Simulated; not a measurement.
# Geometry relaxation of AlGaP2 (part 1 of 3)

System: AlGaP2 (slab, 20 atoms in the cell).
Method: DFT PBEsol, scalar-relativistic, plane waves, PAW, no spin polarisation.

The structure derives from a Materials Project entry. The input holds or restrains some coordinates. Forces given for the steps count only the free coordinates. It belongs to a series of runs on one base structure; here: clean surface, atoms relaxed.

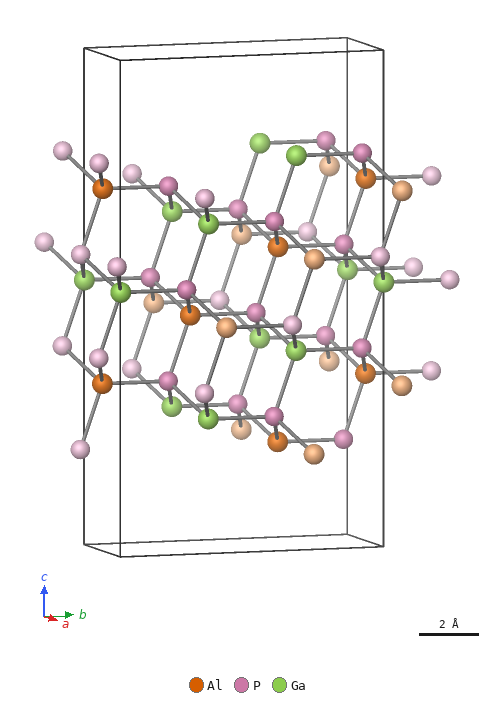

Figure 1. The structure as given in the input (ball-and-stick view of the cell of the calculation, with the vacuum cut short, seen slightly off an axis; neighbours outside the cell are drawn fainter). An atom can appear more than once, as a periodic image.

Input file:
```yaml
crystal:
  lattice:
    - [3.86549234, 0.0, 0.0]
    - [0.0, 9.46212348, 0.0]
    - [0.0, 0.0, 30.029328799]
  atoms:
    - { symbol: Al, position: [0.5, 0.66689081, 0.3330077761] }
    - { symbol: P, position: [0.5, 0.91676076, 0.3330658521] }
    - { symbol: P, position: [0.0, 0.58391166, 0.3700590924] }
    - { symbol: Ga, position: [0.0, 0.33378161, 0.3701171592] }
    - { symbol: Al, position: [0.5, 0.00067242, 0.4072265423] }
    - { symbol: P, position: [0.5, 0.25054237, 0.407284609] }
    - { symbol: P, position: [0.0, 0.91769327, 0.4442778586] }
    - { symbol: Ga, position: [0.0, 0.66756322, 0.4443359254] }
    - { symbol: Al, position: [0.5, 0.33445403, 0.4814453085] }
    - { symbol: P, position: [0.5, 0.58432398, 0.4815033752] }
    - { symbol: P, position: [0.0, 0.25147488, 0.5184966248] }
    - { symbol: Ga, position: [0.0, 0.00134484, 0.5185546915] }
    - { symbol: Al, position: [0.5, 0.66823564, 0.5556640746] }
    - { symbol: P, position: [0.5, 0.91810559, 0.5557221414] }
    - { symbol: P, position: [0.0, 0.5852565, 0.592715391] }
    - { symbol: Ga, position: [0.0, 0.33512645, 0.5927734577] }
    - { symbol: Al, position: [0.5, 0.00201725, 0.6298828408] }
    - { symbol: P, position: [0.5, 0.2518872, 0.6299409076] }
    - { symbol: P, position: [0.0, 0.91903811, 0.6669341479] }
    - { symbol: Ga, position: [0.0, 0.66890806, 0.6669922239] }
basis:
  ecutwfc: 420.0
  fft_grid_basis: typed
kpoints:
  mp_grid: { grid: [7, 3, 1] }
hamiltonian:
  xc: pbesol
  pseudopotentials: { kind: paw }
scf:
  occupations: { method: gaussian, width: 0.05 }
output:
  forces: true
  eigenvalues: true
efield:
  axis: 3
  dipole_correction: true
  ramp_width: 0.04
relax:
  adjacent_minimum: "off"
  f_tol: 0.04
  max_steps: 40
  constraints: [{ sites: [0, 1, 2, 3, 4, 5, 6, 7, 8, 9] }]
```

Machine: 2 threads of Intel Xeon (Sapphire Rapids), 64 GiB of memory available, shared host.

Launched with:
```bash
dft run input.yaml --threads 2 --pin off --max-ram 4423MiB --backend cpu --events-out ev --progress --plain --runs-dir out
```

Log:
```
Engine: dft, x86_64-unknown-linux-gnu
Pseudopotentials: kind: paw
Pseudopotential: Al, paw, valence charge 3, recommended cutoff 420 eV (normal), Al.paw
Pseudopotential: P, paw, valence charge 5, recommended cutoff 420 eV (normal), P.paw
Pseudopotential: Ga, paw, valence charge 13, recommended cutoff 420 eV (normal), Ga.paw
Functional definition: PBEsol
  exchange = pbesol_x
  correlation = pbesol_c
Crystal: 20 atoms, lattice volume = 1098.346 Å³
Basis set: ecut = 420 eV, 21487 PW (Γ), exchange–correlation on 54×128×432 points (8 copies of the dense FFT grid, shifted against one another)
Bands: 85, of which v1, the nominal top of the filled ones, is band 65 counted from 1 (64 counted from 0)
Symmetry: 2 space group operations
Space group: Pm (ITA 6), of the structure as read, at distance tolerance 1.0e-4 Å
k-points: 8 of 21 (time reversal used)
Non-local potential: Al, projectors of the file, l = 0: 2, l = 1: 2, l = 2: 1
Non-local potential: P, projectors of the file, l = 0: 2, l = 1: 2, l = 2: 2
Non-local potential: Ga, projectors of the file, l = 0: 2, l = 1: 2, l = 2: 3, l = 3: 1
PAW form: soft (Blöchl's): semilocal exchange-correlation on the pseudo side does not see the compensation charge
PAW frozen core: Al, regenerated for the run's functional, and the local potential with it (the file was generated under x = pbe(κ = 0.804, μ = 0.2195149727645171), c = pbe(β = 0.06672455060314922))
PAW frozen core: P, regenerated for the run's functional, and the local potential with it (the file was generated under x = pbe(κ = 0.804, μ = 0.2195149727645171), c = pbe(β = 0.06672455060314922))
PAW frozen core: Ga, regenerated for the run's functional, and the local potential with it (the file was generated under x = pbe(κ = 0.804, μ = 0.2195149727645171), c = pbe(β = 0.06672455060314922))
PAW one-centre angular grid: Al, 110 points (default); XC on 64 Gauss nodes
PAW one-centre angular grid: P, 110 points (default); XC on 64 Gauss nodes
PAW one-centre angular grid: Ga, 590 points (default); XC on 64 Gauss nodes
Initial density: superposition of atomic densities (neutral atoms: chi_scale 0, normalization atom), corrected by the library's trained network
Initial wavefunctions: pseudopotential atomic-orbital guess
Functional: x = pbesol(κ = 0.804, μ = 0.12345679012345678), c = pbesol(β = 0.046)
SCF iter   1: F=—  HF=-28740.553680 eV  |F-HF|=—  |Δ(HF+E_count)|=         —  Δρ=2.66e-3  dr2=7.40e-1  ethr=1.77e-3  p=-0.173 e·Å  D=-2.85e-2 V/Å  ΔV_dip=0.86 eV  dr2_dipole=3.34e-1  V_vac-E_F(+/−)=5.24/4.39 eV  ⟨swp⟩=9.2  Hψ=3751  notcnv=0  defer=50
efield: sawtooth ramp at fractional position 0.9800 (placed from the atoms, in the widest stretch of the axis that holds none; the zero of the levels goes with the place), width 0.0400; the density the first Hamiltonian is built on has a dipole p = -0.173 e·Å; the dipole correction subtracts the counter field D = -2.85e-2 V/Å, which shifts the + side's vacuum level by +0.86 eV against the − side's; the planar-averaged density in the ramp window peaks in size at 2.0e-6 e/Å³
preconditioner: auto → LDOS  [insulator: Δε(μ)=0.103 eV  Ē_g=11.581 eV  σ=0.050 eV  W_gap=0.51  n_scr=124 (ndim 8)  ℏωp=12.8 eV  f_vac=0.564  D(μ)=16.35/eV (n_scr^D=68)  ε∞_Penn≈2.2  β→1.0]
SCF iter   2: F=—  HF=-28740.504843 eV  |F-HF|=—  |Δ(HF+E_count)|=   4.88e-2  Δρ=1.27e-3  dr2=6.62e-2  ethr=5.69e-4  p=-0.243 e·Å  D=-4.01e-2 V/Å  ΔV_dip=1.20 eV  dr2_dipole=1.73e-2  V_vac-E_F(+/−)=5.39/4.19 eV  ⟨swp⟩=2.2  Hψ=901  notcnv=0  defer=113
SCF iter   3: F=—  HF=-28740.504090 eV  |F-HF|=—  |Δ(HF+E_count)|=   7.53e-4  Δρ=8.79e-4  dr2=2.68e-2  ethr=5.09e-5  p=-0.245 e·Å  D=-4.03e-2 V/Å  ΔV_dip=1.21 eV  dr2_dipole=4.72e-3  V_vac-E_F(+/−)=5.42/4.21 eV  ⟨swp⟩=2.0  Hψ=1022  notcnv=0  defer=113
SCF iter   4: F=—  HF=-28740.499482 eV  |F-HF|=—  |Δ(HF+E_count)|=   4.61e-3  Δρ=4.03e-4  dr2=5.74e-3  ethr=2.06e-5  p=-0.254 e·Å  D=-4.19e-2 V/Å  ΔV_dip=1.26 eV  dr2_dipole=7.10e-6  V_vac-E_F(+/−)=5.43/4.17 eV  ⟨swp⟩=2.0  Hψ=1070  notcnv=0  defer=113
SCF iter   5: F=—  HF=-28740.498879 eV  |F-HF|=—  |Δ(HF+E_count)|=   6.04e-4  Δρ=2.63e-4  dr2=3.21e-3  ethr=4.41e-6  p=-0.254 e·Å  D=-4.18e-2 V/Å  ΔV_dip=1.26 eV  dr2_dipole=3.26e-5  V_vac-E_F(+/−)=5.43/4.18 eV  ⟨swp⟩=2.0  Hψ=1057  notcnv=0  defer=113
SCF iter   6: F=—  HF=-28740.498668 eV  |F-HF|=—  |Δ(HF+E_count)|=   2.10e-4  Δρ=1.93e-4  dr2=1.62e-3  ethr=2.47e-6  p=-0.254 e·Å  D=-4.18e-2 V/Å  ΔV_dip=1.26 eV  dr2_dipole=3.28e-5  V_vac-E_F(+/−)=5.43/4.18 eV  ⟨swp⟩=2.5  Hψ=1090  notcnv=0  defer=113
SCF iter   7: F=—  HF=-28740.498480 eV  |F-HF|=—  |Δ(HF+E_count)|=   1.89e-4  Δρ=9.97e-5  dr2=4.23e-4  ethr=1.24e-6  p=-0.254 e·Å  D=-4.18e-2 V/Å  ΔV_dip=1.26 eV  dr2_dipole=3.10e-5  V_vac-E_F(+/−)=5.43/4.18 eV  ⟨swp⟩=2.1  Hψ=988  notcnv=0  defer=113
SCF iter   8: F=—  HF=-28740.498432 eV  |F-HF|=—  |Δ(HF+E_count)|=   4.78e-5  Δρ=5.60e-5  dr2=1.18e-4  ethr=3.25e-7  p=-0.254 e·Å  D=-4.18e-2 V/Å  ΔV_dip=1.25 eV  dr2_dipole=8.64e-6  V_vac-E_F(+/−)=5.43/4.18 eV  ⟨swp⟩=2.0  Hψ=1090  notcnv=0  defer=113
SCF iter   9: F=—  HF=-28740.498429 eV  |F-HF|=—  |Δ(HF+E_count)|=   3.23e-6  Δρ=3.44e-5  dr2=4.99e-5  ethr=9.09e-8  p=-0.253 e·Å  D=-4.17e-2 V/Å  ΔV_dip=1.25 eV  dr2_dipole=1.68e-7  V_vac-E_F(+/−)=5.43/4.18 eV  ⟨swp⟩=2.1  Hψ=1082  notcnv=0  defer=113
SCF iter  10: F=-28740.498411 eV  HF=-28740.498425 eV  |F-HF|=1.48e-5  |Δ(HF+E_count)|=   3.25e-6  Δρ=2.08e-5  dr2=1.94e-5  ethr=3.08e-8  p=-0.253 e·Å  D=-4.17e-2 V/Å  ΔV_dip=1.25 eV  dr2_dipole=6.92e-7  V_vac-E_F(+/−)=5.43/4.18 eV  ⟨swp⟩=18.4  Hψ=4603  notcnv=0
SCF 1 converged in 10 iterations: F = -28740.498411 eV  dr2 = 1.94e-5
  greatest PAW one-centre occupation: 0.995 electrons in one spin orbital (limit 2), on the Ga atom at site 19 (counted from 0), in its partial waves of l = 2
relax step   1: F+E_penalty+E_count = -28740.49841059 eV  Δ(F+E_penalty+E_count) = +0.000e0 eV  max|allowed force component| = 1.095e0 eV/Å  Δτ_max = 0.0000 Å  (10 SCF iters, dr2 threshold 4.00e-5 eV, accepted)
Initial density: handed on by an earlier stage of this run
Initial wavefunctions: those handed on with the density
iter 1 solved again at ethr=9.97e-4 eV; its pass at ethr=3.10e-3 eV (dr2=1.30e0 eV) is discarded
SCF iter   1: F=—  HF=-28740.918199 eV  |F-HF|=—  |Δ(HF+E_count)|=         —  Δρ=3.49e-3  dr2=1.28e0  ethr=9.97e-4  p=-0.253 e·Å  D=-4.17e-2 V/Å  ΔV_dip=1.25 eV  dr2_dipole=5.20e-1  V_vac-E_F(+/−)=5.33/4.08 eV  ⟨swp⟩=1.1  Hψ=2450  notcnv=0  defer=94
efield: sawtooth ramp at fractional position 0.9800 (handed on by an earlier solve), width 0.0400; the density the first Hamiltonian is built on has a dipole p = -0.253 e·Å; the dipole correction subtracts the counter field D = -4.17e-2 V/Å, which shifts the + side's vacuum level by +1.25 eV against the − side's; the planar-averaged density in the ramp window peaks in size at 1.5e-6 e/Å³
preconditioner: auto → LDOS  [insulator: Δε(μ)=0.057 eV  Ē_g=11.589 eV  σ=0.050 eV  W_gap=0.58  n_scr=124 (ndim 8)  ℏωp=12.8 eV  f_vac=0.565  D(μ)=11.52/eV (n_scr^D=40)  ε∞_Penn≈2.2  β→1.0]
SCF iter   2: F=—  HF=-28740.874567 eV  |F-HF|=—  |Δ(HF+E_count)|=   4.36e-2  Δρ=1.70e-3  dr2=1.62e-1  ethr=9.86e-4  p=-0.240 e·Å  D=-3.95e-2 V/Å  ΔV_dip=1.19 eV  dr2_dipole=1.34e-2  V_vac-E_F(+/−)=5.31/4.13 eV  ⟨swp⟩=3.0  Hψ=883  notcnv=0  defer=95
SCF iter   3: F=—  HF=-28740.860687 eV  |F-HF|=—  |Δ(HF+E_count)|=   1.39e-2  Δρ=1.09e-3  dr2=7.93e-2  ethr=1.25e-4  p=-0.220 e·Å  D=-3.62e-2 V/Å  ΔV_dip=1.09 eV  dr2_dipole=1.11e-2  V_vac-E_F(+/−)=5.21/4.13 eV  ⟨swp⟩=3.2  Hψ=1144  notcnv=0  defer=104
SCF iter   4: F=—  HF=-28740.850735 eV  |F-HF|=—  |Δ(HF+E_count)|=   9.95e-3  Δρ=2.62e-4  dr2=2.89e-3  ethr=6.10e-5  p=-0.224 e·Å  D=-3.70e-2 V/Å  ΔV_dip=1.11 eV  dr2_dipole=6.84e-4  V_vac-E_F(+/−)=5.25/4.14 eV  ⟨swp⟩=2.1  Hψ=895  notcnv=0  defer=104
SCF iter   5: F=—  HF=-28740.850529 eV  |F-HF|=—  |Δ(HF+E_count)|=   2.07e-4  Δρ=1.42e-4  dr2=1.14e-3  ethr=2.23e-6  p=-0.223 e·Å  D=-3.68e-2 V/Å  ΔV_dip=1.11 eV  dr2_dipole=2.85e-4  V_vac-E_F(+/−)=5.24/4.14 eV  ⟨swp⟩=2.0  Hψ=1056  notcnv=0  defer=104
SCF iter   6: F=—  HF=-28740.850455 eV  |F-HF|=—  |Δ(HF+E_count)|=   7.34e-5  Δρ=8.31e-5  dr2=2.87e-4  ethr=8.74e-7  p=-0.223 e·Å  D=-3.67e-2 V/Å  ΔV_dip=1.10 eV  dr2_dipole=7.44e-6  V_vac-E_F(+/−)=5.24/4.14 eV  ⟨swp⟩=2.0  Hψ=836  notcnv=0  defer=104
SCF iter   7: F=—  HF=-28740.850425 eV  |F-HF|=—  |Δ(HF+E_count)|=   3.03e-5  Δρ=4.35e-5  dr2=9.80e-5  ethr=2.21e-7  p=-0.222 e·Å  D=-3.67e-2 V/Å  ΔV_dip=1.10 eV  dr2_dipole=1.08e-5  V_vac-E_F(+/−)=5.24/4.14 eV  ⟨swp⟩=2.0  Hψ=1045  notcnv=0  defer=104
SCF iter   8: F=-28740.850397 eV  HF=-28740.850412 eV  |F-HF|=1.49e-5  |Δ(HF+E_count)|=   1.27e-5  Δρ=2.27e-5  dr2=1.81e-5  ethr=5.76e-8  p=-0.222 e·Å  D=-3.66e-2 V/Å  ΔV_dip=1.10 eV  dr2_dipole=8.16e-7  V_vac-E_F(+/−)=5.24/4.14 eV  ⟨swp⟩=17.6  Hψ=3865  notcnv=0
SCF 2 converged in 8 iterations: F = -28740.850397 eV  dr2 = 1.81e-5
[... from here on the iterations of each SCF are left out, up to the last one ...]
relax step   2: F+E_penalty+E_count = -28740.85039719 eV  Δ(F+E_penalty+E_count) = -3.520e-1 eV  max|allowed force component| = 8.369e-1 eV/Å  Δτ_max = 0.1948 Å  (8 SCF iters, dr2 threshold 7.49e-5 eV, accepted)
efield: sawtooth ramp at fractional position 0.9800 (handed on by an earlier solve), width 0.0400; the density the first Hamiltonian is built on has a dipole p = -0.222 e·Å; the dipole correction subtracts the counter field D = -3.66e-2 V/Å, which shifts the + side's vacuum level by +1.10 eV against the − side's; the planar-averaged density in the ramp window peaks in size at 1.4e-6 e/Å³
preconditioner: auto → LDOS  [metal: Δε(μ)=0.042 eV  Ē_g=11.613 eV  σ=0.050 eV  W_gap=0.39  n_scr=124 (ndim 8)  ℏωp=12.8 eV  f_vac=0.566  D(μ)=13.01/eV (n_scr^D=48)  β→1.0]
SCF 3 converged in 8 iterations: F = -28741.127791 eV  dr2 = 1.70e-5
relax step   3: F+E_penalty+E_count = -28741.12779074 eV  Δ(F+E_penalty+E_count) = -2.774e-1 eV  max|allowed force component| = 7.671e-1 eV/Å  Δτ_max = 0.1948 Å  (8 SCF iters, dr2 threshold 4.38e-5 eV, accepted)
efield: sawtooth ramp at fractional position 0.9800 (handed on by an earlier solve), width 0.0400; the density the first Hamiltonian is built on has a dipole p = -0.172 e·Å; the dipole correction subtracts the counter field D = -2.83e-2 V/Å, which shifts the + side's vacuum level by +0.85 eV against the − side's; the planar-averaged density in the ramp window peaks in size at 7.0e-7 e/Å³
preconditioner: auto → LDOS  [metal: Δε(μ)=0.010 eV  Ē_g=11.634 eV  σ=0.050 eV  W_gap=0.11  n_scr=124 (ndim 8)  ℏωp=12.8 eV  f_vac=0.568  D(μ)=14.55/eV (n_scr^D=54)  β→1.0]
SCF 4 converged in 8 iterations: F = -28741.354805 eV  dr2 = 3.58e-5
relax step   4: F+E_penalty+E_count = -28741.35480531 eV  Δ(F+E_penalty+E_count) = -2.270e-1 eV  max|allowed force component| = 6.247e-1 eV/Å  Δτ_max = 0.1950 Å  (8 SCF iters, dr2 threshold 1.00e-4 eV, accepted)
efield: sawtooth ramp at fractional position 0.9800 (handed on by an earlier solve), width 0.0400; the density the first Hamiltonian is built on has a dipole p = -0.151 e·Å; the dipole correction subtracts the counter field D = -2.49e-2 V/Å, which shifts the + side's vacuum level by +0.75 eV against the − side's; the planar-averaged density in the ramp window peaks in size at 2.5e-6 e/Å³
preconditioner: auto → LDOS  [metal: Δε(μ)=0.006 eV  Ē_g=11.657 eV  σ=0.050 eV  W_gap=0.07  n_scr=124 (ndim 8)  ℏωp=12.8 eV  f_vac=0.570  D(μ)=15.37/eV (n_scr^D=58)  β→1.0]
SCF 5 converged in 6 iterations: F = -28741.505159 eV  dr2 = 1.98e-5
relax step   5: F+E_penalty+E_count = -28741.50515915 eV  Δ(F+E_penalty+E_count) = -1.504e-1 eV  max|allowed force component| = 3.230e-1 eV/Å  Δτ_max = 0.1950 Å  (6 SCF iters, dr2 threshold 1.00e-4 eV, accepted)
efield: sawtooth ramp at fractional position 0.9800 (handed on by an earlier solve), width 0.0400; the density the first Hamiltonian is built on has a dipole p = -0.157 e·Å; the dipole correction subtracts the counter field D = -2.59e-2 V/Å, which shifts the + side's vacuum level by +0.78 eV against the − side's; the planar-averaged density in the ramp window peaks in size at 1.2e-6 e/Å³
preconditioner: auto → LDOS  [metal: Δε(μ)=0.006 eV  Ē_g=11.662 eV  σ=0.050 eV  W_gap=0.06  n_scr=124 (ndim 8)  ℏωp=12.8 eV  f_vac=0.572  D(μ)=15.36/eV (n_scr^D=58)  β→1.0]
SCF 6 converged in 7 iterations: F = -28741.581810 eV  dr2 = 2.48e-5
relax step   6: F+E_penalty+E_count = -28741.58180967 eV  Δ(F+E_penalty+E_count) = -7.665e-2 eV  max|allowed force component| = 1.768e-1 eV/Å  Δτ_max = 0.1949 Å  (7 SCF iters, dr2 threshold 2.79e-5 eV, accepted)
efield: sawtooth ramp at fractional position 0.9800 (handed on by an earlier solve), width 0.0400; the density the first Hamiltonian is built on has a dipole p = -0.168 e·Å; the dipole correction subtracts the counter field D = -2.77e-2 V/Å, which shifts the + side's vacuum level by +0.83 eV against the − side's; the planar-averaged density in the ramp window peaks in size at 3.1e-6 e/Å³
preconditioner: auto → LDOS  [metal: Δε(μ)=0.008 eV  Ē_g=11.682 eV  σ=0.050 eV  W_gap=0.09  n_scr=124 (ndim 8)  ℏωp=12.8 eV  f_vac=0.573  D(μ)=15.40/eV (n_scr^D=58)  β→1.0]
SCF 7 converged in 8 iterations: F = -28741.599632 eV  dr2 = 4.93e-6
```

Time and hardware: the PBEsol relaxation behind this (20 atoms in its input) took 6.8 min (wall time) on 2 threads of Intel Xeon Platinum 8488C (Sapphire Rapids). The machine was shared with other jobs. The program was a development build.
